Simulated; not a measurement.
**Ti$_{3}$O$_{5}$: single-point calculation**

- system: Ti$_{3}$O$_{5}$ (C2/c, 16 atoms in the cell)
- method: DFT PBE, scalar-relativistic, plane waves, PAW; levels and slopes on a dense k mesh at the converged density, no spin polarisation

The structure derives from an entry of the Crystallography Open Database. Figures and captions count atoms from 1; the log counts them from 0 in places.

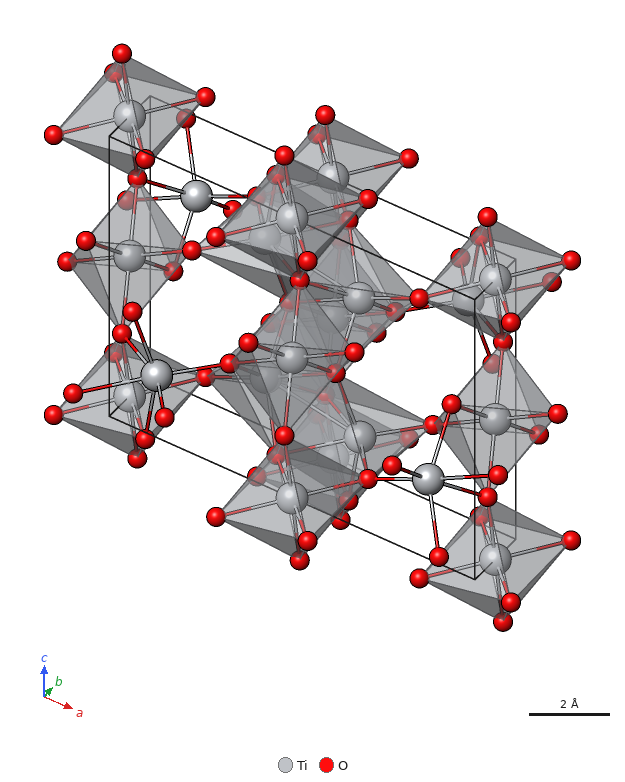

*The structure (polyhedral view of the cell 2 times as large as that of the calculation, set on its symmetry axes, seen slightly off an axis; polyhedra are completed across the faces of the cell).*

Results in brief:

```csv
quantity,value
outcome,converged
space group (tolerance 0.01 Å),C2/c (15)
electrons treated,132
free energy,−20694.6620 eV
Fermi energy,12.434 eV
pressure,2.47 GPa
largest force (length of the vector),0.252 eV/Å
hardware,"4 threads of Arm Neoverse N1, 98 GiB of memory available, shared host"
wall time,5.9 min (CPU time 23 min)
peak memory,2.8 GiB
```

The input:
```yaml
crystal:
  lattice:
    - [5.0574954, -2.53695, 0.0]
    - [5.0574954, 2.53695, 0.0]
    - [-2.69396802, 0.0, 6.65727806]
  atoms:
    - { symbol: Ti, position: [0.8588, 0.884, 0.2814] }
    - { symbol: Ti, position: [0.116, 0.1412, 0.2186] }
    - { symbol: Ti, position: [0.1412, 0.116, 0.7186] }
    - { symbol: Ti, position: [0.884, 0.8588, 0.7814] }
    - { symbol: Ti, position: [0.5, 0.5, 0.0] }
    - { symbol: Ti, position: [0.5, 0.5, 0.5] }
    - { symbol: O, position: [0.5244, 0.8536, 0.1542] }
    - { symbol: O, position: [0.1464, 0.4756, 0.3458] }
    - { symbol: O, position: [0.4756, 0.1464, 0.8458] }
    - { symbol: O, position: [0.8536, 0.5244, 0.6542] }
    - { symbol: O, position: [0.9245, 0.2375, 0.9433] }
    - { symbol: O, position: [0.7625, 0.0755, 0.5567] }
    - { symbol: O, position: [0.0755, 0.7625, 0.0567] }
    - { symbol: O, position: [0.2375, 0.9245, 0.4433] }
    - { symbol: O, position: [0.3123, 0.6877, 0.75] }
    - { symbol: O, position: [0.6877, 0.3123, 0.25] }
basis:
  ecutwfc: 420
kpoints:
  mp_grid: { grid: [10, 10, 6] }
hamiltonian:
  xc: pbe
  pseudopotentials: { kind: paw }
scf:
  occupations: { method: gaussian, width: 0.05 }
output:
  forces: true
  eigenvalues: true
  eigenstates:
    nscf_kmesh: { grid: [14, 14, 10] }
    top_band: c6
    de_dk: true
    localisation: true
  stress: true
checkpoint:
  write: ck
  compress: false
  write_wavefunctions: false
  write_every: 100000
```

Launch command:
```bash
dft run input.yaml --threads 4 --pin off --max-ram 9216MiB --backend cpu --events-out ev --progress --plain --runs-dir out
```

The program's output:
```
Engine: dft, aarch64-unknown-linux-gnu
Pseudopotentials: kind: paw
Pseudopotential: Ti, paw, valence charge 12, recommended cutoff 420 eV (normal), Ti.paw
Pseudopotential: O, paw, valence charge 6, recommended cutoff 420 eV (normal), O.paw
Functional definition: PBE
  parameter kappa = 0.804
  parameter beta = 0.06672455060314922
  exchange = pbe_x(kappa = kappa, mu = beta*pi^2/3)
  correlation = pbe_c(beta = beta)
Crystal: 16 atoms, lattice volume = 170.834 Å³
Basis set: ecut = 420 eV, 3349 PW (Γ), exchange–correlation on 80×80×100 points (8 copies of the dense FFT grid, shifted against one another)
Bands: 82, of which v1, the nominal top of the filled ones, is band 66 counted from 1 (65 counted from 0)
Symmetry: 4 space group operations
Space group: C2/c (ITA 15), of the structure as read, at distance tolerance 5.5e-5 Å
k-points: 172 of 600
Non-local potential: Ti, projectors of the file, l = 0: 3, l = 1: 2, l = 2: 3, l = 3: 1
Non-local potential: O, projectors of the file, l = 0: 2, l = 1: 2, l = 2: 1
PAW form: soft (Blöchl's): semilocal exchange-correlation on the pseudo side does not see the compensation charge
PAW one-centre angular grid: Ti, 590 points (default); XC on 64 Gauss nodes
PAW one-centre angular grid: O, 110 points (default); XC on 64 Gauss nodes
Initial density: superposition of atomic densities (neutral atoms: chi_scale 0, normalization atom), corrected by the library's trained network
Initial wavefunctions: pseudopotential atomic-orbital guess
Functional: x = pbe(κ = 0.804, μ = 0.2195149727645171), c = pbe(β = 0.06672455060314922)
SCF iter   1: F=—  HF=-20694.680966 eV  |F-HF|=—  |Δ(HF+E_count)|=         —  Δρ=9.67e-3  dr2=7.29e-2  ethr=1.77e-3  ⟨swp⟩=5.0  Hψ=53674  notcnv=0
preconditioner: auto → LDOS  [metal: Δε(μ)=0.004 eV  Ē_g=9.773 eV  σ=0.050 eV  W_gap=0.04  n_scr=48 (ndim 8)  ℏωp=26.0 eV  f_vac=0.037  D(μ)=8.10/eV (n_scr^D=78)  β→1.0]
SCF iter   2: F=—  HF=-20694.668528 eV  |F-HF|=—  |Δ(HF+E_count)|=   1.24e-2  Δρ=4.39e-3  dr2=1.73e-2  ethr=5.53e-5  ⟨swp⟩=2.0  Hψ=28611  notcnv=0  defer=1159
SCF iter   3: F=—  HF=-20694.662328 eV  |F-HF|=—  |Δ(HF+E_count)|=   6.20e-3  Δρ=1.17e-3  dr2=2.03e-3  ethr=1.31e-5  ⟨swp⟩=2.0  Hψ=25842  notcnv=0  defer=1159
SCF iter   4: F=—  HF=-20694.662067 eV  |F-HF|=—  |Δ(HF+E_count)|=   2.62e-4  Δρ=4.49e-4  dr2=3.31e-4  ethr=1.54e-6  ⟨swp⟩=2.0  Hψ=19404  notcnv=0  defer=1159
SCF iter   5: F=—  HF=-20694.662031 eV  |F-HF|=—  |Δ(HF+E_count)|=   3.58e-5  Δρ=1.19e-4  dr2=3.30e-5  ethr=2.50e-7  ⟨swp⟩=2.0  Hψ=17851  notcnv=0  defer=1159
SCF iter   6: F=—  HF=-20694.661999 eV  |F-HF|=—  |Δ(HF+E_count)|=   3.17e-5  Δρ=4.24e-5  dr2=3.83e-6  ethr=2.50e-8  ⟨swp⟩=2.2  Hψ=17968  notcnv=0  defer=1159
SCF iter   7: F=—  HF=-20694.662013 eV  |F-HF|=—  |Δ(HF+E_count)|=   1.33e-5  Δρ=1.14e-5  dr2=2.19e-7  ethr=2.91e-9  ⟨swp⟩=2.0  Hψ=19120  notcnv=0  defer=1159
SCF iter   8: F=—  HF=-20694.662013 eV  |F-HF|=—  |Δ(HF+E_count)|=   9.00e-9  Δρ=2.71e-6  dr2=8.65e-9  ethr=1.66e-10  ⟨swp⟩=2.0  Hψ=19699  notcnv=0  defer=1159
SCF iter   9: F=—  HF=-20694.662013 eV  |F-HF|=—  |Δ(HF+E_count)|=   9.16e-9  Δρ=8.02e-7  dr2=9.39e-10  ethr=6.55e-12  ⟨swp⟩=2.0  Hψ=19648  notcnv=0  defer=1159
SCF iter  10: F=—  HF=-20694.662013 eV  |F-HF|=—  |Δ(HF+E_count)|=  3.31e-10  Δρ=2.80e-7  dr2=9.07e-11  ethr=1.00e-12  ⟨swp⟩=2.0  Hψ=18487  notcnv=0  defer=1159
SCF iter  11: F=-20694.662013 eV  HF=-20694.662013 eV  |F-HF|=3.64e-12  |Δ(HF+E_count)|=  1.09e-11  Δρ=5.63e-8  dr2=2.59e-12  ethr=1.00e-12  ⟨swp⟩=11.1  Hψ=69540  notcnv=0
SCF 1 converged in 11 iterations: F = -20694.662013 eV  dr2 = 2.59e-12
  greatest PAW one-centre occupation: 0.999 electrons in one spin orbital (limit 2), on the Ti atom at site 5 (counted from 0), in its partial waves of l = 0
```

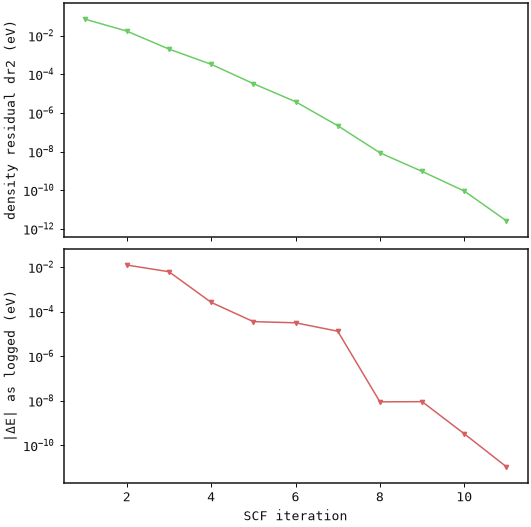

*Convergence of the self-consistent field: density residual dr2 and size of the energy change against the SCF iteration.*

The residual falls at every step.

```
NSCF: frozen V_eff on 534 k-points
SCF converged after 11 iterations
Free energy (F): -20694.662013 eV
Harris-Foulkes:  -20694.662013 eV  (|F-HF|=3.64e-12)
Internal energy: -20694.651109 eV  (E = F + TS)
E sigma→0 (E₀):  -20694.656561 eV
Entropy (-TS):   -0.010903 eV (-0.681 meV/atom)
Fermi energy:    12.434158 eV
--- Per-component energies (eV) ---
  E_band       = -1064.990965
  E_kinetic    = 3395.397685
  E_local      = -8706.377505  (includes V_loc(G=0)·N_el)
  E_nonlocal   = 511.428295
  E_hartree    = 3393.134154
  E_xc         = -1329.776773
  E_vxc        = -1682.948410  (∫ρ·V_xc dr)
  E_paw        = -7858.630898  (= ΣΔE_a)
  E_vpaw       = -1368.784847  (= ΣTr[D̂ρ^β])
  E_aug_tail   = 0.025522  (compensation charges beyond the density's cutoff)
  E_ewald      = -10099.851590
  E_smearing   = -0.010903  (= −TS)
  E_closure    = 0.000000  (closes the sum)
  Σ components = -20694.662013   (vs F -20694.662013, Δ=0.00e0)
--- Forces (eV/Å), atoms counted from 1 ---
  atom   1  Ti     0.11713156     0.01677439    -0.04116209
  atom   2  Ti    -0.11713156     0.01677439     0.04116209
  atom   3  Ti    -0.11713156    -0.01677439     0.04116209
  atom   4  Ti     0.11713156    -0.01677439    -0.04116209
  atom   5  Ti     0.00000000     0.00000000     0.00000000
  atom   6  Ti     0.00000000     0.00000000     0.00000000
  atom   7  O      0.11553730    -0.05950360     0.01945060
  atom   8  O     -0.11553730    -0.05950360    -0.01945060
  atom   9  O     -0.11553730     0.05950360    -0.01945060
  atom  10  O      0.11553730     0.05950360     0.01945060
  atom  11  O      0.19084965     0.07505481    -0.14627157
  atom  12  O     -0.19084965     0.07505481     0.14627157
  atom  13  O     -0.19084965    -0.07505481     0.14627157
  atom  14  O      0.19084965    -0.07505481    -0.14627157
  atom  15  O      0.00000000    -0.03473934    -0.00000000
  atom  16  O      0.00000000     0.03473934     0.00000000
  max |Σ_I F_I| component: 2.78e-17 eV/Å
--- Stress (GPa, compression-positive) ---
        3.003465       0.000000      -0.151416
        0.000000       1.399269      -0.000000
       -0.151416      -0.000000       3.006822
  P = ⅓ Tr σ = 2.4699 GPa (24.699 kbar)
--- Band table (eV; the first three rows and the last of 172) ---
  k-point 0: bands = ["-46.2229", "-46.2029", "-46.1785", "-46.1654", "-46.1345", "-46.1297", "-22.7757", "-22.7586", "-22.7340", "-22.7054", "-22.6789", "-22.5761", "-22.5244", "-22.5028", "-22.4816", "-22.4615", "-22.4573", "-22.4114", "-22.3773", "-22.3222", "-22.2679", "-22.2675", "-22.2600", "-22.2303", "-8.5510", "-7.5024", "-7.4545", "-7.3709", "-7.2359", "-7.2108", "-7.0736", "-7.0217", "-6.8442", "-6.8221", "4.4047", "4.6801", "5.0619", "5.1492", "5.2690", "5.3442", "5.4479", "5.6409", "5.6605", "5.6931", "5.8196", "6.0608", "6.1859", "6.3054", "6.3403", "6.3471", "6.8206", "7.0614", "7.1587", "7.2704", "7.4168", "7.4713", "7.5886", "7.6003", "7.7451", "8.4219", "8.5806", "8.6529", "8.6723", "8.6980", "12.2655", "12.3812", "12.4351", "12.5918", "12.7298", "12.7909", "12.9635", "13.0540", "13.1146", "13.1344", "13.1881", "13.2271", "13.4228", "13.5692", "13.6323", "14.0753", "14.0864", "14.4193"]
  k-point 1: bands = ["-46.2218", "-46.2048", "-46.1770", "-46.1660", "-46.1342", "-46.1300", "-22.7770", "-22.7640", "-22.7269", "-22.7019", "-22.6742", "-22.5841", "-22.5214", "-22.5000", "-22.4826", "-22.4616", "-22.4549", "-22.4201", "-22.3731", "-22.3220", "-22.2693", "-22.2665", "-22.2605", "-22.2334", "-8.5021", "-7.6395", "-7.4821", "-7.3064", "-7.2206", "-7.1549", "-7.0688", "-7.0310", "-6.8577", "-6.8270", "4.4199", "4.7007", "5.0249", "5.1611", "5.2555", "5.4054", "5.4780", "5.5170", "5.5446", "5.7536", "5.9367", "5.9945", "6.2140", "6.2447", "6.3642", "6.4612", "6.8096", "7.0515", "7.0902", "7.2451", "7.3513", "7.5227", "7.6844", "7.7118", "7.8628", "8.3828", "8.4103", "8.6108", "8.6204", "8.6814", "12.2943", "12.2943", "12.4684", "12.6624", "12.7181", "12.7695", "12.9103", "12.9759", "13.0716", "13.1841", "13.2705", "13.3115", "13.4325", "13.5474", "13.6241", "14.0452", "14.1070", "14.3638"]
  k-point 2: bands = ["-46.2188", "-46.2093", "-46.1738", "-46.1678", "-46.1332", "-46.1308", "-22.7784", "-22.7718", "-22.7146", "-22.6994", "-22.6573", "-22.6047", "-22.5112", "-22.4933", "-22.4864", "-22.4678", "-22.4493", "-22.4352", "-22.3609", "-22.3280", "-22.2707", "-22.2655", "-22.2588", "-22.2415", "-8.3622", "-7.8973", "-7.4290", "-7.3168", "-7.1829", "-7.1096", "-7.0508", "-7.0207", "-6.8826", "-6.8436", "4.5058", "4.7577", "5.0138", "5.0615", "5.2002", "5.3359", "5.3499", "5.3921", "5.6417", "5.8647", "6.0248", "6.0348", "6.2155", "6.3081", "6.4500", "6.5444", "6.8190", "6.9101", "6.9965", "7.2479", "7.3718", "7.7192", "7.7407", "7.8817", "7.8896", "8.1977", "8.2900", "8.4234", "8.5755", "8.6453", "12.2169", "12.2910", "12.5084", "12.6199", "12.7366", "12.7632", "12.8681", "12.9926", "13.1111", "13.1814", "13.3510", "13.3800", "13.4775", "13.5123", "13.6431", "13.9871", "14.0866", "14.2538"]
  k-point 171: bands = ["-46.2071", "-46.2071", "-46.1780", "-46.1780", "-46.1319", "-46.1319", "-22.7633", "-22.7633", "-22.6980", "-22.6980", "-22.6186", "-22.6186", "-22.5137", "-22.5137", "-22.4890", "-22.4890", "-22.4224", "-22.4224", "-22.3382", "-22.3382", "-22.3029", "-22.3029", "-22.2544", "-22.2544", "-7.9393", "-7.9393", "-7.3594", "-7.3594", "-7.2007", "-7.2007", "-7.1441", "-7.1441", "-6.9340", "-6.9340", "4.8097", "4.8097", "4.8853", "4.8853", "5.0328", "5.0328", "5.5402", "5.5402", "5.9302", "5.9302", "6.0055", "6.0055", "6.4954", "6.4954", "6.7274", "6.7274", "7.0256", "7.0256", "7.1727", "7.1727", "7.3919", "7.3919", "7.4171", "7.4171", "7.8027", "7.8027", "8.1223", "8.1223", "8.6794", "8.6794", "12.5092", "12.5092", "12.5266", "12.5266", "12.6223", "12.6223", "12.8316", "12.8316", "13.2454", "13.2454", "13.3531", "13.3531", "13.5578", "13.5578", "13.6546", "13.6546", "14.0289", "14.0289"]
--- Fermi surface from the table of eigenstates, both spin states counted (twice the sheets' area in a run without spin) ---
  How far the three rows differ hints at the mesh's error and does not bound it.
  reading                E - E_F (eV)   area (Å⁻²)  resistivity times mean free path along x, y, z (Ω·m²), under one mean free path over the surface
  by tetrahedra                0.0042        7.775  4.3697e-15  4.1243e-15  3.4704e-15
  by the states' slopes       -0.0002        9.592  3.7094e-15  3.4446e-15  2.6219e-15
  on every second point        0.0069        5.197  6.4694e-15  6.1463e-15  5.3563e-15
```

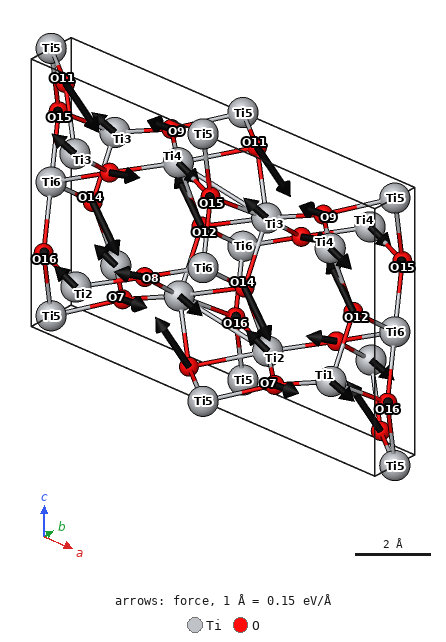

*Forces on the atoms as black arrows (ball-and-stick view of the cell 2 times as large as that of the calculation, set on its symmetry axes, seen slightly off an axis; atoms are numbered from 1 in the order of the input).*

The largest act on O11, O12, O13, O14 (0.25 eV/Å); O7, O8, O9, O10 (0.13 eV/Å); Ti1, Ti2, Ti3, Ti4 (0.13 eV/Å). The geometry is not a stationary point of this energy.
